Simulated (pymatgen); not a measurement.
# Neutron powder lines of SmFe₂Ge₂

SmFe₂Ge₂, tetragonal, space group I4/mmm (No. 139); a = 3.969 Å and c = 10.904 Å (computed by DFT). What is shown is a simulation from the crystal structure: neutrons of 1 Å, from 0° to 50°, kinematic theory, the atoms at rest. Lines under 2 % of the strongest are left out.

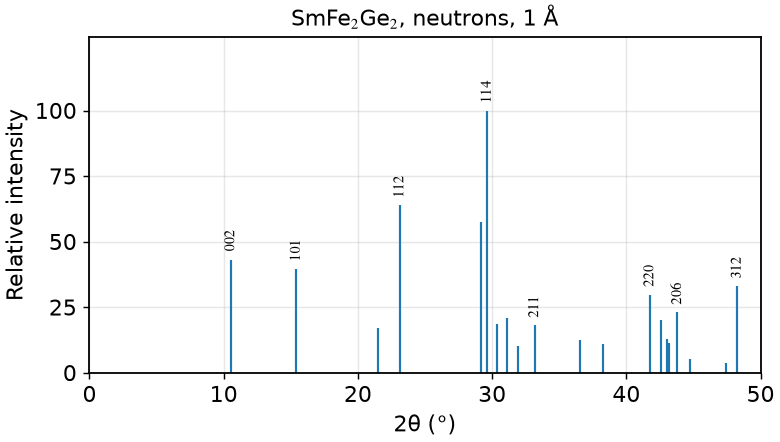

The strongest line is (114) at 2θ = 29.63°, which by Bragg's law belongs to a spacing of 1.956 Å. The next strongest, (112) at 23.12°, reaches 64 % of it. The lines (002), (006) and (008) are orders of reflection by the same planes, stacked along the long c axis. For every line h + k + l is even: the cell is body-centred, and the other reflections cancel. The first line, (002) at 10.52°, comes from the widest-spaced planes that reflect noticeably, 5.452 Å apart.

The nine strongest lines:

| 2θ (°) | d (Å) | hkl | planes | relative intensity |
| --- | --- | --- | --- | --- |
| 10.52 | 5.452 | 002 | 2 | 43 |
| 15.41 | 3.730 | 101 | 8 | 40 |
| 23.12 | 2.495 | 112 | 8 | 64 |
| 29.18 | 1.985 | 200 | 4 | 58 |
| 29.63 | 1.956 | 114 | 8 | 100 |
| 31.10 | 1.865 | 202 | 8 | 21 |
| 41.75 | 1.403 | 220 | 4 | 30 |
| 43.81 | 1.340 | 206 | 8 | 23 |
| 48.26 | 1.223 | 312 | 16 | 33 |

The run (pymatgen, neutron powder pattern, SmFe2Ge2) took 1.5 s on 1 thread of Arm Neoverse V1, shared host.
